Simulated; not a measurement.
# Tl_Al (0) in a 80-atom cell of Al2O3 (R-3c), part 2 of 2

One charge state (0) of a substitutional impurity in Al2O3 (R-3c), run in a cell of 80 host atoms with 1 Al taken out and 1 Tl put in.

Plane-wave PAW DFT, PBEsol; relaxation and single points of a defect supercell.

So far: Starting point; Relaxing the atoms, PBEsol.

## Step 3: Levels and charges at this geometry

Level of this step: plane-wave PAW DFT, PBEsol; single point of a neutral defect supercell on the structure relaxed with PBEsol; PAW set soft_1.

Defect states can disperse in a cell of this size, so the energy is taken again at a 2×2×2 shifted mesh, on the relaxed structure. This run also reports how far each state near the gap is spread, and the spin density at the nuclei.

The sampling is now a 2×2×2 shifted mesh.

q0_M2.point/input.yaml reads:

```yaml
crystal:
  checkpoint: "../q0_M2.relax.run"
  host: checkpoint
basis:
  ecutwfc: 420
  xc_grid: 2
hamiltonian:
  xc: pbesol
  pseudopotentials: { kind: paw, paw: { folder: soft_1 }, xc_functional: pbe }
kpoints:
  mp_grid: { grid: [2, 2, 2], shift: [0.5, 0.5, 0.5] }
magnetization:
  spin_polarized: true
  initial_magnetization: 2
  spin_locking: { lock_magnetization: hard }
scf:
  occupations: { method: fermi_dirac, width: 0.01 }
  max_iter: 100
output:
  forces: true
  eigenvalues: true
  charged_corrections:
    epsilon: [3.29, 3.29, 3.26]
    static_epsilon: [9.66, 9.66, 11.75]
    defect_position: [0.426023, 0.426023, 0.426023]
  eigenstates: { localisation: true }
  populations: true
  efg: {}
  band_densities: [{ bands: [v1, v1] }, { bands: [c1, c1] }]
  write_density: true
  write_potential: true
  volumetric_format: npy
checkpoint:
  read: "../q0_M2.relax.run"
  write: "../q0_M2.point.run"
  compress: false
  write_wavefunctions: false
  write_every: 100000
```

Command:

```sh
> dft run input.yaml --threads 4 --pin off --max-ram 7536MiB --backend cpu --events-out ev --progress --plain --runs-dir out
```

Numbers of over 12 decimals in the logs are rounded to 6 here.

The log of the run:

```text
[...]
crystal.checkpoint: the structure is that of <dir>, a `relax` run, at its step 7: its result, under pbesol at a charge of 0 e; 80 atoms read, 0 with a starting moment; crystal.structure_sha256 for this input is
Tl: output.efg is read without spin–orbit coupling, which moves field gradients at and beside such atoms by some per cent and up to a factor of two; PAW files take it under magnetization.noncollinear and magnetization.spin_orbit
[...]
Crystal: 80 atoms, lattice volume = 684.717 Å³
Basis set: ecut = 420 eV, 13355 PW (Γ), exchange–correlation on 144×144×144 points (8 copies of the dense FFT grid, shifted against one another)
Bands: 278, of which v1, the nominal top of the filled ones, is band 197 counted from 1 (196 counted from 0)
Symmetry: 1 space group operations
[...]
k-points: 4 of 8 (time reversal used)
[...]
Stability of the state it starts from, as read at its close in the collinear treatment: not read negative (Ritz values of 1 − χ₀K, real part plus size of imaginary part, from 1.0 to 1.1, by its mixing steps under no symmetry); [...]
Starting moments: Σ|m| = 2 μB on 80 of 80 sites; this step starts from the density that it was given
[...]
iter 1 solved again at ethr=1.68e-6 eV; its pass at ethr=3.10e-3 eV (dr2=6.60e-3 eV) is discarded
[...]
SCF iter  10: F=-54592.311086 eV  HF=-54592.311086 eV  |F-HF|=3.33e-9  |Δ(HF+E_count)|=  2.11e-10  Δρ=8.29e-7 (↑5.45e-7 ↓8.29e-7)  dr2=9.28e-9  dr2_m=7.96e-10  M=2.000 μB ∫|m|=2.106 μB  ethr=2.54e-11  ⟨swp⟩=12.9  Hψ=12961  notcnv=0
SCF 1 converged in 10 iterations: F = -54592.311086 eV  dr2 = 9.28e-9
[...]
SCF converged after 10 iterations
[...]
Magnetization: 2.0000 μB (198.0000 up, 196.0000 down)
Absolute magnetization: 2.0943 μB (∫|ρ↑−ρ↓|, with the PAW one-centre terms)
[...]
Per-site moments (μB) at R_I (Å): [(-0.000857889, 0.776672), (0.184074, 0.883279), (8.17477363607368e-5, 0.767374), [... 77 left out ...]
Free energy (F): -54592.311086 eV
[...]
Internal energy: -54592.307076 eV  (E = F + TS)
E sigma→0 (E₀):  -54592.309081 eV
Entropy (-TS):   -0.004010 eV (-0.050 meV/atom)
Fermi energy:    10.003035 (↑ 13.054704, ↓ 8.286786) eV
[...]
--- Forces (eV/Å), atoms counted from 1 ---
  atom   1  Al    -0.00542607     0.00738588     0.00522877
  atom   2  Tl     0.00044510    -0.00133299    -0.00450163
  [... 15 atoms left out ...]
  atom  18  O      0.01965527    -0.01628326    -0.00082674
  [... 1 atom left out ...]
  atom  20  O     -0.07867621    -0.07392541     0.01004294
  [... 4 atoms left out ...]
  atom  25  O     -0.02506798    -0.00845886    -0.00484025
  atom  26  O     -0.02303258     0.11335589     0.01348153
  [... 6 atoms left out ...]
  atom  33  Al     0.04866788     0.03157660     0.01034838
  [... 13 atoms left out ...]
  atom  47  O      0.00503676     0.02603998    -0.00247985
  [... 1 atom left out ...]
  atom  49  O      0.10266952    -0.02476686     0.01506329
  [... 3 atoms left out ...]
  atom  53  Al    -0.04307662     0.02761899     0.01707515
  [... 27 atoms left out ...]
  max |Σ_I F_I| component: 2.07e-5 eV/Å
--- PAW observables at the nuclei: V_zz in 10²¹ V/m², potentials from the cell's mean, atoms counted from 1 ---
  atom   1  Al V_zz =    +0.650216   η = 0.0095   by run symmetry: allowed
            electrostatic potential = -1232.145227 V   contact ρ = 10081.555675 e/Å³   contact ρ_s (e/Å³): all electrons -0.043962, valence -0.044502
  atom   2  Tl V_zz =   +21.542219   η = 0.0224   by run symmetry: allowed
[...]
atom  18  O  V_zz =    -2.703082   η = 0.8927   by run symmetry: allowed
[...]
atom  20  O  V_zz =    -3.345137   η = 0.4368   by run symmetry: allowed
[...]
atom  25  O  V_zz =    -2.686853   η = 0.8851   by run symmetry: allowed
[...]
atom  26  O  V_zz =    -3.283344   η = 0.3799   by run symmetry: allowed
[...]
atom  33  Al V_zz =    -0.742202   η = 0.5259   by run symmetry: allowed
[...]
atom  47  O  V_zz =    -2.695598   η = 0.8739   by run symmetry: allowed
[...]
atom  49  O  V_zz =    -3.343258   η = 0.4353   by run symmetry: allowed
[...]
atom  53  Al V_zz =    -0.748897   η = 0.5287   by run symmetry: allowed
[...]
--- Band table (eV; the first three rows and the last of 8) ---
[...]
[... further k-points left out ...]
--- Löwdin populations: 80 sites ---
  site symbol       q [e]    m [muB]
     0     Al      1.7578    -0.0040
     1     Tl     12.2533     0.4533
  [... 15 atoms left out ...]
    17      O      6.7330     0.1233
  [... 1 atom left out ...]
    19      O      6.7023     0.2400
  [... 4 atoms left out ...]
    24      O      6.7316     0.1260
    25      O      6.7047     0.2350
  [... 6 atoms left out ...]
    32     Al      1.7443    -0.0036
  [... 13 atoms left out ...]
    46      O      6.7312     0.1267
  [... 1 atom left out ...]
    48      O      6.7021     0.2405
  [... 3 atoms left out ...]
    52     Al      1.7442    -0.0036
  [... 27 atoms left out ...]
  spilling = 0.007685 (of n_electrons = 394.000000)
--- Band densities, each state counted as filled ---
  window                                       electrons  max residual (eV)  cut levels
  bands: [v1, v1]                    1.000000 + 1.000000             3.3e-7           0
  bands: [c1, c1]                    1.000000 + 1.000000             6.9e-5           0
```

It took 2.7 min on 4 threads of Arm Neoverse V1, shared host; peak memory 4.1 GiB; 10 min of CPU time.

Under PBEsol at a 2×2×2 shifted mesh the largest force component on this structure is 0.11 eV/Å, so it isn't at rest in these settings.

States next to the filling edge at the first k-point, on the run's own zero (eigenstates.tsv). The participation number counts the atoms that a state is spread over, of 80; bands count from 0.

| spin | band | energy (eV) | occupation | participation | largest share on | share |
| --- | --- | --- | --- | --- | --- | --- |
| down | 190 | 7.593 | 1.00 | 37.2 | O10 | 0.05 |
| down | 191 | 7.690 | 1.00 | 40.0 | O6 | 0.05 |
| down | 192 | 7.764 | 1.00 | 21.8 | O18 | 0.10 |
| down | 193 | 7.830 | 1.00 | 31.8 | O18 | 0.08 |
| down | 194 | 7.843 | 1.00 | 21.9 | O47 | 0.10 |
| down | 195 | 8.278 | 0.70 | 14.6 | O26 | 0.11 |
| down | 196 | 8.337 | 0.01 | 15.6 | O49 | 0.10 |
| down | 197 | 12.135 | 0.00 | 6.0 | Tl2 | 0.34 |
| down | 198 | 14.438 | 0.00 | 76.1 | Tl2 | 0.03 |
| down | 199 | 15.608 | 0.00 | 59.6 | Tl2 | 0.06 |
| down | 200 | 16.425 | 0.00 | 33.4 | Tl2 | 0.12 |
| up | 192 | 7.627 | 1.00 | 40.2 | O35 | 0.04 |
| up | 193 | 7.718 | 1.00 | 34.7 | O47 | 0.06 |
| up | 194 | 7.739 | 1.00 | 44.8 | O18 | 0.04 |
| up | 195 | 7.933 | 1.00 | 20.7 | O49 | 0.07 |
| up | 196 | 7.996 | 1.00 | 19.5 | O18 | 0.09 |
| up | 197 | 11.587 | 1.00 | 5.7 | Tl2 | 0.36 |
| up | 198 | 14.400 | 0.00 | 76.9 | Tl2 | 0.02 |
| up | 199 | 15.524 | 0.00 | 45.1 | Tl2 | 0.09 |
| up | 200 | 16.296 | 0.00 | 31.5 | Tl2 | 0.13 |
| up | 201 | 16.399 | 0.00 | 21.8 | Tl2 | 0.14 |
| up | 202 | 16.402 | 0.00 | 22.7 | Tl2 | 0.13 |

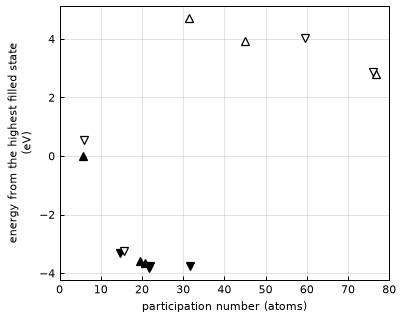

States next to the filling edge at the first k-point: energy against spread. Filled marks are occupied, open marks empty; triangles up and down are the spins.

Valence electrons by atom (Löwdin), nearest atoms first, with the excess over far atoms of the same element, which can also hold differences between inequivalent host sites (the log counts sites from 0):

| atom | distance from the centre (Å) | electrons | excess |
| --- | --- | --- | --- |
| Tl2 | 0.36 | 12.253 | - |
| O25 | 2.14 | 6.732 | -0.041 |
| O18 | 2.14 | 6.733 | -0.040 |
| O47 | 2.14 | 6.731 | -0.041 |
| O20 | 2.25 | 6.702 | -0.070 |
| O26 | 2.25 | 6.705 | -0.068 |
| O49 | 2.26 | 6.702 | -0.071 |
| Al1 | 2.61 | 1.758 | 0.015 |

The largest moments in the atoms' spheres: O49 0.21, O20 0.21, O26 0.21, Tl2 0.18, O47 0.11, O25 0.11 μB.

Contact couplings A = (2/3) μ0 ge μB gN μN ρs / (2S h), for each element's most abundant magnetic isotope:

| atom | isotope | distance from the centre (Å) | contact spin density (e/Å³) | A (MHz) |
| --- | --- | --- | --- | --- |
| Tl2 | 205Tl | 0.36 | 274 | 53168.7 |
| O49 | 17O | 2.26 | 1.07 | -48.3 |
| O20 | 17O | 2.25 | 1.07 | -48.2 |
| O26 | 17O | 2.25 | 1.07 | -48.1 |
| O47 | 17O | 2.14 | 0.353 | -15.8 |
| O25 | 17O | 2.14 | 0.353 | -15.8 |
| O18 | 17O | 2.14 | 0.351 | -15.8 |
| O80 | 17O | 4.26 | 0.128 | -5.8 |
| O76 | 17O | 4.26 | 0.128 | -5.8 |
| O79 | 17O | 4.26 | 0.125 | -5.6 |

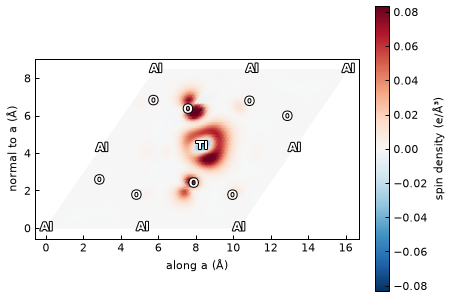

Spin density in the ac plane at fractional y = 0.426, through the centre, with atoms of Tl and O and Al within 0.45 Å of it.

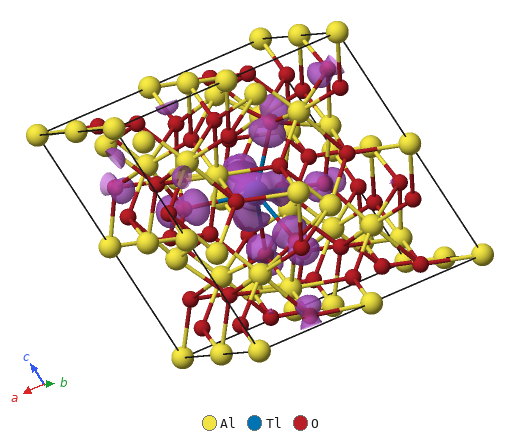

Surfaces of spin density = ±0.058 e/Å³, which hold about 50 % of the integral of its size. The two colours are the two signs. Bonds to atoms that aren't drawn are left out.

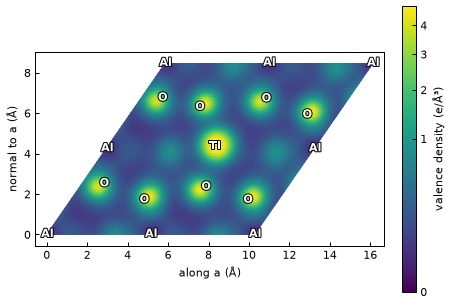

Valence density in the ac plane at fractional y = 0.426, through the centre, with atoms of Tl and O and Al within 0.45 Å of it. It is the smooth field of the valence electrons, not physical close to the nuclei. The colour scale is stretched toward low values.

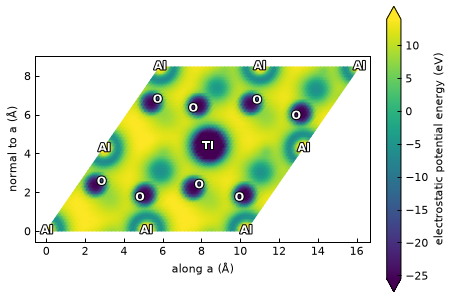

Electrostatic potential energy in the ac plane at fractional y = 0.426, through the centre, with atoms of Tl and O and Al within 0.45 Å of it. With pseudopotentials it is smooth inside the atoms' cores, unlike the true potential.

From the caveats of place-levels on the PBEsol run of this state at a 2×2×2 shifted mesh, each cut to its opening words:

- charge 0 (2 μB): its alignment with the host at atomic sites is doubtful: the mean over the far sites moves by -0.0870 eV from their farther parts to their nearer, more than [...]
- charge 0 (2 μB): its displacements don't fall off away from the defect: farther atoms stand 0.018 Å off the host's places
- charge 0 (2 μB): its moments are held at its close (magnetization.spin_locking), by a field of 1.706 eV a Bohr magneton, and its energy and levels are of the state that this [...]

## Step 4: Outcome

```yaml
charge: 0
total_moment: 2.00 μB, locked in the input
energy_over_the_lowest_state_of_this_charge_uncorrected: 3.88 eV
energy_gained_in_the_first_finished_relaxation_of_this_state_as_set_up: 8.96 eV, from the randomly displaced start
largest_displacement_from_the_ideal_sites: 0.42 Å
neighbours_of_tl2: O 2.14, O 2.14, O 2.14, O 2.40, O 2.40, O 2.40 Å
move_of_tl2_off_its_site: 0.37 Å
states_at_the_filling_edge: filled in part
largest_moment_in_an_atom_s_sphere: 0.21 μB on O49; 2 others come within a tenth of that
```

What this shows: At charge 0 the cell relaxes by 8.96 eV from its start (a figure that depends in part on that start) in its first finished relaxation; after the last one (PBEsol) atoms stand up to 0.42 Å from the ideal sites. place-levels (PBEsol) holds charge 0 at 0 μB (lowest) and 2 μB (3.88 eV over the lowest), and puts (+1/0) at 0.09 eV and (0/−1) at 4.64 eV above the valence top, with a gap of 6.04 eV. Another run of this charge, with another spin or start, lies 3.88 eV lower under PBEsol at a 2×2×2 shifted mesh, so this is not the ground state. The energy fell by 8.965 eV from the randomly displaced start; against the sites as typed, O49 ends farthest off, by 0.42 Å, once the mean shift is taken out. Under PBEsol at a 2×2×2 shifted mesh, some levels at the filling edge are filled in part, under a smearing of 0.01 eV. What this leaves open: PBEsol makes the gap too small and tends to spread out bound carriers; spin–orbit coupling, which can matter with heavy atoms, is left out; force components of up to 0.11 eV/Å remain in a run at the final settings.

[Logs are printed without paths, hosts, clocks, repeated set-up lines and the standing remarks that a program may print on its own settings, such as how far it seeks lower states.]

[Hosts, paths, dates, database ids (printed as entryN), source tags and the programs' standing remarks are cut or masked in the printed files.]

[A defect's name tells the site on which it was built; relaxed atoms can leave that site.]

[For some hosts the program warned that the k-mesh of the response run may be too coarse for force constants and the static dielectric constant; such warnings are not shown here.]
